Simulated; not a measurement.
# 23Na NMR of paramagnetic NaCoF3

Wanted: contact shifts and dipolar anisotropies of 23Na and 19F in paramagnetic NaCoF3 at 320 K.

Program: an electronic-structure code. Level of theory: DFT, PBEsol+U, plane-wave PAW, default files (PAW set soft_2), collinear spin, scalar-relativistic. Results are calculated unless marked as measured.

### Step 1. The starting structure

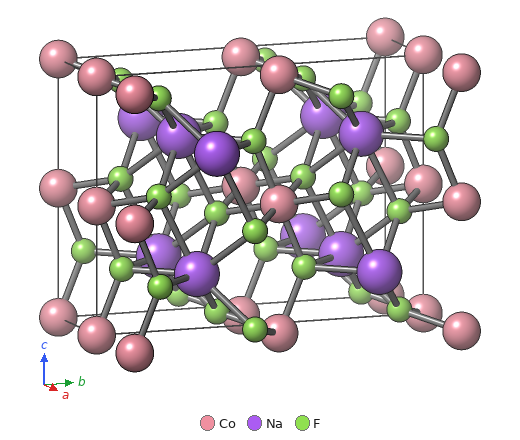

Start, viewed slightly off an axis; cobalt pink, sodium purple, fluorine green. 2×1×1 cells are drawn. This picture shows the conventional cell, with its axes. Some periodic images of atoms are drawn too.

The cell is a computed entry of the Materials Project; it need not be the form that is stable at ambient conditions. The atoms were relaxed beforehand at this level of theory at fixed cell, with all moments parallel.

### Step 2. The ferromagnetic state

With all Co moments parallel, the spin density at each nucleus is that of the fully magnetised paramagnet. A Hubbard U holds the open shell closer to the ion than the plain functional does, which changes how much spin reaches the ligands.

input.yaml

```yaml
crystal:
  lattice:
    - [1.52143124, -4.95286467, 0.0]
    - [1.52143124, 4.95286467, 0.0]
    - [0.0, 0.0, 7.43604541]
  atoms:
    - { symbol: Co, position: [0.0, 0.0, 0.0], spin: 3.0 }
    - { symbol: Co, position: [0.0, 0.0, 0.5], spin: 3.0 }
    - { symbol: Na, position: [0.2515454239, 0.7484545761, 0.75] }
    - { symbol: Na, position: [0.7484545761, 0.2515454239, 0.25] }
    - { symbol: F, position: [0.6318064214, 0.3681935786, 0.9403504303] }
    - { symbol: F, position: [0.3681935786, 0.6318064214, 0.0596495697] }
    - { symbol: F, position: [0.6318064214, 0.3681935786, 0.5596495697] }
    - { symbol: F, position: [0.3681935786, 0.6318064214, 0.4403504303] }
    - { symbol: F, position: [0.9221397115, 0.0778602885, 0.75] }
    - { symbol: F, position: [0.0778602885, 0.9221397115, 0.25] }
magnetization:
  spin_polarized: true
kpoints:
  mp_grid: { grid: [7, 7, 3] }
scf:
  lower_state_search: "off"
  occupations: { method: fermi_dirac, width: 0.02 }
hamiltonian:
  xc: pbesol
  hubbard: [{ species: Co, l: d, u_eff: 3.3 }]
output:
  efg:
    contact_densities: true
    quadrupole_moments_barn: { Co: 0.42, Na: 0.104 }
  forces: false
  write_density: true
  write_potential: true
  elf: true
  volumetric_format: npy
```

Launch:

```bash
dft run input.yaml --threads 4 --pin off --max-ram 8192MiB --backend cpu --events-out ev --progress --plain --runs-dir out
```

Numbers of over 12 decimals in the logs are rounded to 6 here.

Log:

```text
[a pick of lines, long numbers rounded; other set-up, energy and force rows are left out]
Functional definition: PBEsol
Crystal: 10 atoms, lattice volume = 112.068 Å³
Basis set: ecut = 420 eV, 2197 PW (Γ)
Symmetry: 8 space group operations
Magnetic group: BNS 63.457 (UNI 555), of the structure as read, at distance tolerance 4.8e-5 Å
k-points: 32 of 147
Functional: x = pbesol(κ = 0.804, μ = 0.123457), c = pbesol(β = 0.046)
SCF iter   1: F=—  HF=-17986.032482 eV  |F-HF|=—  |Δ(HF+E_count)|=         —  Δρ=4.74e-1 (↑1.73e-1 ↓4.74e-1)  dr2=3.55e2  dr2_m=3.03e1  M=1.579 μB ∫|m|=1.581 μB  β_m=0.30  ethr=3.10e-3  ⟨swp⟩=6.0  Hψ=14086  notcnv=0  defer=3
preconditioner: auto → Kerker (q_TF=auto, 2.650 Å⁻¹)  [metal: Δε(μ)=0.001 eV  Ē_g=18.731 eV  σ=0.020 eV  W_gap=0.01  n_scr=30 (ndim 8)  ℏωp=30.2 eV  f_vac=0.000  D(μ)=18.93/eV (n_scr^D=330)]
SCF iter   2: F=—  HF=-17942.566398 eV  |F-HF|=—  |Δ(HF+E_count)|=    4.35e1  Δρ=7.49e-2 (↑6.86e-2 ↓7.49e-2)  dr2=7.44e0  dr2_m=3.89e-1  M=6.000 μB ∫|m|=6.013 μB  β_m=0.30  ethr=3.10e-3  ⟨swp⟩=4.0  Hψ=9970  notcnv=0  defer=286
SCF iter   3: F=—  HF=-17940.852425 eV  |F-HF|=—  |Δ(HF+E_count)|=    1.71e0  Δρ=5.42e-2 (↑3.60e-2 ↓5.42e-2)  dr2=3.14e0  dr2_m=4.72e-1  M=6.000 μB ∫|m|=6.017 μB  β_m=0.30  ethr=3.10e-3  ⟨swp⟩=2.5  Hψ=7937  notcnv=0  defer=455
SCF iter   4: F=—  HF=-17941.504959 eV  |F-HF|=—  |Δ(HF+E_count)|=   6.53e-1  Δρ=3.09e-2 (↑2.19e-2 ↓3.09e-2)  dr2=8.65e-1  dr2_m=4.54e-1  M=6.000 μB ∫|m|=6.030 μB  β_m=0.30  ethr=3.10e-3  ⟨swp⟩=2.9  Hψ=7591  notcnv=0  defer=455
SCF iter   5: F=—  HF=-17942.161893 eV  |F-HF|=—  |Δ(HF+E_count)|=   6.57e-1  Δρ=2.52e-2 (↑1.17e-2 ↓2.52e-2)  dr2=4.22e-1  dr2_m=2.64e-1  M=6.000 μB ∫|m|=6.041 μB  β_m=0.57  ethr=9.20e-4  ⟨swp⟩=2.6  Hψ=6494  notcnv=0  defer=454
SCF iter   6: F=—  HF=-17943.219488 eV  |F-HF|=—  |Δ(HF+E_count)|=    1.06e0  Δρ=8.39e-3 (↑6.05e-3 ↓8.39e-3)  dr2=1.75e-1  dr2_m=2.32e-2  M=6.000 μB ∫|m|=6.043 μB  β_m=0.66  ethr=4.49e-4  ⟨swp⟩=2.9  Hψ=7143  notcnv=0  defer=437
SCF iter   7: F=—  HF=-17943.272427 eV  |F-HF|=—  |Δ(HF+E_count)|=   5.29e-2  Δρ=5.08e-3 (↑2.45e-3 ↓5.08e-3)  dr2=8.09e-2  dr2_m=5.02e-3  M=6.000 μB ∫|m|=6.044 μB  β_m=0.83  ethr=1.86e-4  ⟨swp⟩=2.4  Hψ=5678  notcnv=0  defer=436
SCF iter   8: F=—  HF=-17943.270188 eV  |F-HF|=—  |Δ(HF+E_count)|=   2.24e-3  Δρ=2.64e-3 (↑1.85e-3 ↓2.64e-3)  dr2=2.72e-2  dr2_m=8.62e-4  M=6.000 μB ∫|m|=6.041 μB  β_m=0.91  ethr=8.61e-5  ⟨swp⟩=2.7  Hψ=5605  notcnv=0  defer=436
SCF iter   9: F=—  HF=-17943.267549 eV  |F-HF|=—  |Δ(HF+E_count)|=   2.64e-3  Δρ=1.43e-3 (↑1.27e-3 ↓1.43e-3)  dr2=6.55e-3  dr2_m=1.31e-4  M=6.000 μB ∫|m|=6.041 μB  β_m=0.86  ethr=2.89e-5  ⟨swp⟩=2.6  Hψ=6628  notcnv=0  defer=437
SCF iter  10: F=—  HF=-17943.266210 eV  |F-HF|=—  |Δ(HF+E_count)|=   1.34e-3  Δρ=3.82e-4 (↑3.27e-4 ↓3.82e-4)  dr2=5.46e-4  dr2_m=1.22e-5  M=6.000 μB ∫|m|=6.041 μB  β_m=0.93  ethr=6.96e-6  ⟨swp⟩=2.2  Hψ=6719  notcnv=0  defer=437
SCF iter  11: F=—  HF=-17943.266458 eV  |F-HF|=—  |Δ(HF+E_count)|=   2.48e-4  Δρ=2.51e-4 (↑2.24e-4 ↓2.51e-4)  dr2=2.93e-4  dr2_m=2.73e-6  M=6.000 μB ∫|m|=6.041 μB  β_m=0.96  ethr=5.81e-7  ⟨swp⟩=2.0  Hψ=5397  notcnv=0  defer=437
SCF iter  12: F=—  HF=-17943.266463 eV  |F-HF|=—  |Δ(HF+E_count)|=   4.85e-6  Δρ=1.56e-4 (↑1.24e-4 ↓1.56e-4)  dr2=8.35e-5  dr2_m=3.28e-6  M=6.000 μB ∫|m|=6.041 μB  β_m=0.98  ethr=3.12e-7  ⟨swp⟩=2.2  Hψ=5354  notcnv=0  defer=437
SCF iter  13: F=—  HF=-17943.266457 eV  |F-HF|=—  |Δ(HF+E_count)|=   6.09e-6  Δρ=8.21e-5 (↑4.45e-5 ↓8.21e-5)  dr2=1.53e-5  dr2_m=9.62e-7  M=6.000 μB ∫|m|=6.041 μB  β_m=0.99  ethr=8.89e-8  ⟨swp⟩=2.0  Hψ=5384  notcnv=0  defer=437
SCF iter  14: F=—  HF=-17943.266461 eV  |F-HF|=—  |Δ(HF+E_count)|=   4.53e-6  Δρ=5.04e-5 (↑4.36e-5 ↓5.04e-5)  dr2=6.59e-6  dr2_m=1.56e-7  M=6.000 μB ∫|m|=6.041 μB  β_m=0.91  ethr=1.62e-8  ⟨swp⟩=2.0  Hψ=5660  notcnv=0  defer=437
SCF iter  15: F=—  HF=-17943.266461 eV  |F-HF|=—  |Δ(HF+E_count)|=   6.45e-7  Δρ=1.90e-5 (↑1.08e-5 ↓1.90e-5)  dr2=6.27e-7  dr2_m=4.88e-8  M=6.000 μB ∫|m|=6.041 μB  β_m=0.92  ethr=7.01e-9  ⟨swp⟩=2.0  Hψ=6251  notcnv=0  defer=437
SCF iter  16: F=—  HF=-17943.266461 eV  |F-HF|=—  |Δ(HF+E_count)|=   4.82e-7  Δρ=1.44e-5 (↑8.27e-6 ↓1.44e-5)  dr2=2.51e-7  dr2_m=2.92e-8  M=6.000 μB ∫|m|=6.041 μB  β_m=0.96  ethr=6.67e-10  ⟨swp⟩=2.0  Hψ=6411  notcnv=0  defer=437
SCF iter  17: F=—  HF=-17943.266462 eV  |F-HF|=—  |Δ(HF+E_count)|=   4.60e-7  Δρ=1.02e-5 (↑7.02e-6 ↓1.02e-5)  dr2=1.41e-7  dr2_m=1.32e-8  M=6.000 μB ∫|m|=6.041 μB  β_m=0.93  ethr=2.67e-10  ⟨swp⟩=2.0  Hψ=6411  notcnv=0  defer=437
SCF iter  18: F=-17943.266462 eV  HF=-17943.266462 eV  |F-HF|=1.10e-8  |Δ(HF+E_count)|=   2.03e-7  Δρ=4.50e-6 (↑1.47e-6 ↓4.50e-6)  dr2=2.10e-8  dr2_m=3.97e-9  M=6.000 μB ∫|m|=6.041 μB  ethr=1.06e-10  ⟨swp⟩=10.5  Hψ=13657  notcnv=0
SCF 1 converged in 18 iterations: F = -17943.266462 eV  dr2 = 2.10e-8
SCF converged after 18 iterations
Magnetization: 6.0000 μB (50.0000 up, 44.0000 down)
Absolute magnetization: 6.0370 μB (∫|ρ↑−ρ↓|, with the PAW one-centre terms)
Per-site moments (μB) at R_I (Å): [(2.584589, 0.830219), (2.584589, 0.830219), (0.00107985, 0.937962), (0.00107985, 0.937962), (0.068915, 0.847001), (0.068915, 0.847001), (0.068915, 0.847001), (0.068915, 0.847001), (0.069380, 0.830219), (0.069380, 0.830219)]
Free energy (F): -17943.266462 eV
Fermi energy:    6.944663 eV
--- PAW observables at the nuclei: V_zz in 10²¹ V/m², potentials from the cell's mean, atoms counted from 1 ---
  atom   1  Co V_zz =   -13.479817   η = 0.3811   by run symmetry: allowed   C_q = -136.8950 MHz
            electrostatic potential = -3380.135299 V   contact ρ = 114418.900180 e/Å³   contact ρ_s (e/Å³): all electrons -3.319599, valence +3.897577
  atom   2  Co V_zz =   -13.479817   η = 0.3811   by run symmetry: allowed   C_q = -136.8950 MHz
            electrostatic potential = -3380.135299 V   contact ρ = 114418.900180 e/Å³   contact ρ_s (e/Å³): all electrons -3.319599, valence +3.897577
  atom   3  Na V_zz =    +0.222134   η = 0.1487   by run symmetry: allowed   C_q = +0.5586 MHz
            electrostatic potential = -979.011497 V   contact ρ = 5875.755366 e/Å³   contact ρ_s (e/Å³): all electrons +0.038378, valence +0.037836
  atom   4  Na V_zz =    +0.222134   η = 0.1487   by run symmetry: allowed   C_q = +0.5586 MHz
            electrostatic potential = -979.011497 V   contact ρ = 5875.755366 e/Å³   contact ρ_s (e/Å³): all electrons +0.038378, valence +0.037836
  atom   5  F  V_zz =    -5.594213   η = 0.6137   by run symmetry: allowed
            electrostatic potential = -736.878744 V   contact ρ = 3109.247237 e/Å³   contact ρ_s (e/Å³): all electrons +0.712730, valence +0.884019
  atom   6  F  V_zz =    -5.594213   η = 0.6137   by run symmetry: allowed
            electrostatic potential = -736.878744 V   contact ρ = 3109.247237 e/Å³   contact ρ_s (e/Å³): all electrons +0.712730, valence +0.884019
  atom   7  F  V_zz =    -5.594213   η = 0.6137   by run symmetry: allowed
            electrostatic potential = -736.878744 V   contact ρ = 3109.247237 e/Å³   contact ρ_s (e/Å³): all electrons +0.712730, valence +0.884019
  atom   8  F  V_zz =    -5.594213   η = 0.6137   by run symmetry: allowed
            electrostatic potential = -736.878744 V   contact ρ = 3109.247237 e/Å³   contact ρ_s (e/Å³): all electrons +0.712730, valence +0.884019
  atom   9  F  V_zz =    +7.103374   η = 0.3354   by run symmetry: allowed
            electrostatic potential = -736.704041 V   contact ρ = 3108.900941 e/Å³   contact ρ_s (e/Å³): all electrons +0.720201, valence +0.892205
  atom  10  F  V_zz =    +7.103374   η = 0.3354   by run symmetry: allowed
            electrostatic potential = -736.704041 V   contact ρ = 3108.900941 e/Å³   contact ρ_s (e/Å³): all electrons +0.720201, valence +0.892205
--- Band table (eV; the first three rows and the last of 64) ---
  k-point 0 ↑: bands = ["-89.7756", "-89.7754", "-53.6611", "-53.6593", "-53.3990", "-53.3989", "-52.5025", "-52.5023", "-43.3543", "-43.3536", "-17.0071", "-16.7348", "-16.7035", "-16.5228", "-16.3040", "-16.1663", "-15.3964", "-15.3891", "-15.3870", "-15.3015", "-15.2808", "-15.2350", "-0.9285", "-0.3554", "-0.1139", "0.0875", "0.1325", "0.2599", "0.6130", "1.0830", "1.5031", "1.5605", "1.7403", "1.8247", "1.8254", "1.9913", "2.3175", "2.7030", "2.8759", "2.9440", "3.0441", "3.1461", "3.1819", "3.4069", "3.7679", "3.9804", "4.4080", "4.7894", "4.8198", "4.9457", "9.3125", "12.5249", "13.2873", "14.7446", "16.2026", "16.5922", "16.9748", "18.0172", "18.5508", "18.6656"]
  k-point 1 ↑: bands = ["-89.7755", "-89.7754", "-53.6606", "-53.6597", "-53.3989", "-53.3989", "-52.5025", "-52.5024", "-43.3541", "-43.3538", "-16.9570", "-16.8387", "-16.6302", "-16.5573", "-16.2666", "-16.1983", "-15.3886", "-15.3875", "-15.3663", "-15.3087", "-15.2821", "-15.2488", "-0.6668", "-0.2983", "-0.1800", "0.0149", "0.0987", "0.1211", "0.4532", "0.9547", "1.1900", "1.4742", "1.7877", "2.1598", "2.2800", "2.2812", "2.3073", "2.3747", "2.9325", "2.9475", "3.0237", "3.1403", "3.1482", "3.2879", "3.9459", "3.9838", "4.4078", "4.7148", "4.7973", "4.8124", "9.8653", "11.2090", "14.3404", "15.4273", "15.4402", "16.6965", "16.8793", "17.0343", "18.4474", "19.0602"]
  k-point 2 ↑: bands = ["-89.7753", "-89.7752", "-53.6609", "-53.6590", "-53.4024", "-53.4023", "-52.5020", "-52.5019", "-43.3523", "-43.3517", "-16.9739", "-16.7008", "-16.6365", "-16.4837", "-16.3374", "-16.1697", "-15.4076", "-15.3888", "-15.3715", "-15.3245", "-15.2902", "-15.2659", "-0.9004", "-0.1563", "0.0799", "0.0861", "0.1980", "0.3276", "0.6180", "0.6413", "1.3468", "1.5157", "1.5227", "1.6239", "1.9829", "2.0329", "2.0343", "2.4969", "2.5569", "2.8272", "3.2104", "3.3082", "3.3574", "3.5228", "3.7151", "3.8952", "4.3548", "4.6629", "4.7258", "5.0100", "9.9810", "12.9187", "13.6018", "15.0740", "16.5539", "16.8089", "17.1443", "18.1932", "18.5587", "18.7385"]
  k-point 31 ↓: bands = ["-86.4999", "-86.4999", "-50.1627", "-50.1614", "-50.0780", "-50.0780", "-49.7060", "-49.7058", "-43.3529", "-43.3526", "-16.8539", "-16.7072", "-16.3621", "-16.3262", "-16.2011", "-16.1562", "-15.3871", "-15.3861", "-15.3590", "-15.2823", "-15.2539", "-15.2348", "-0.0047", "0.2125", "0.8479", "0.8747", "1.0413", "1.2824", "1.9622", "2.0061", "2.0418", "2.1071", "2.2197", "2.2299", "2.3830", "2.7489", "2.8135", "2.8642", "2.8994", "2.9092", "5.1022", "5.2075", "5.4044", "5.4227", "8.6173", "8.7586", "9.2012", "9.4578", "9.9547", "9.9604", "11.6426", "12.6856", "12.9448", "13.7685", "15.4753", "16.0712", "18.0286", "18.4674", "19.0092", "19.1421"]
Occupation matrices written to <dir>
```

It took 11 s on 4 threads of Arm Neoverse V2, shared host; peak memory 0.75 GiB.

The cell holds 6.00 μB on 2 Co, so S = 1.50. The contact field is B = (2μ₀/3) μB ρ_s, 7.769 T for 1 e/Å³, and A_iso = γB/(2πS) sums over all ions. The valence part leaves out the polarisation of the shells that the files keep in the core (H has none; for Li and Na most or all inner electrons count as valence):

| site | atom | atoms in cell | links to Co | field (T) | valence part (T) | A_iso (MHz) |
| --- | --- | --- | --- | --- | --- | --- |
| Na | 3 | 2 | 10 Co through links of 88 to 95° (8), 107° (4) and 156° (4) | 0.298 | 0.294 | 2.24 |
| F(1) | 5 | 4 | bonded to 2 Co at 2.05 Å | 5.54 | 6.87 | 148 |
| F(2) | 9 | 2 | bonded to 2 Co at 2.01 Å | 5.60 | 6.93 | 150 |

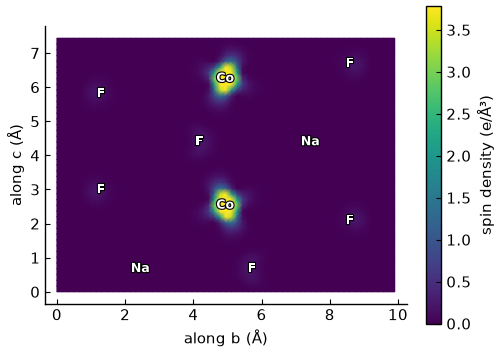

Spin density in the bc plane of the conventional cell at fractional x = 0.000, with atoms of Co and Na and F within 0.2 Å of it. The map starts off the cell's origin, so that atoms lie inside it.

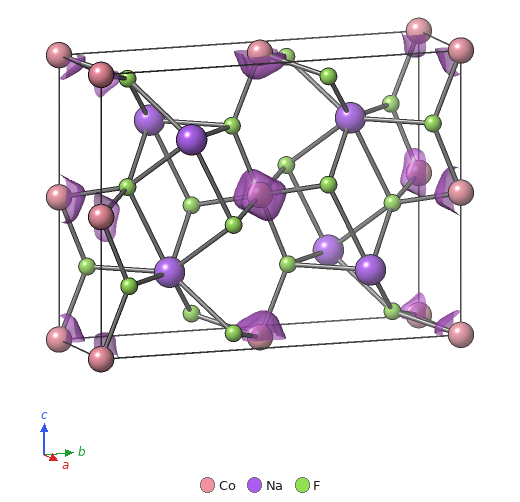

Surface of spin density = 0.57 e/Å³, which holds about 70 % of the integral of its size.

(Continued in part 2 of 2.)

[Logs are printed without paths, hosts, clocks, repeated set-up lines and the standing remarks that a program may print on its own settings, such as how far it seeks lower states.]

[Hosts, paths, dates, database ids (printed as entryN), source tags and the programs' standing remarks are cut or masked in the printed files.]
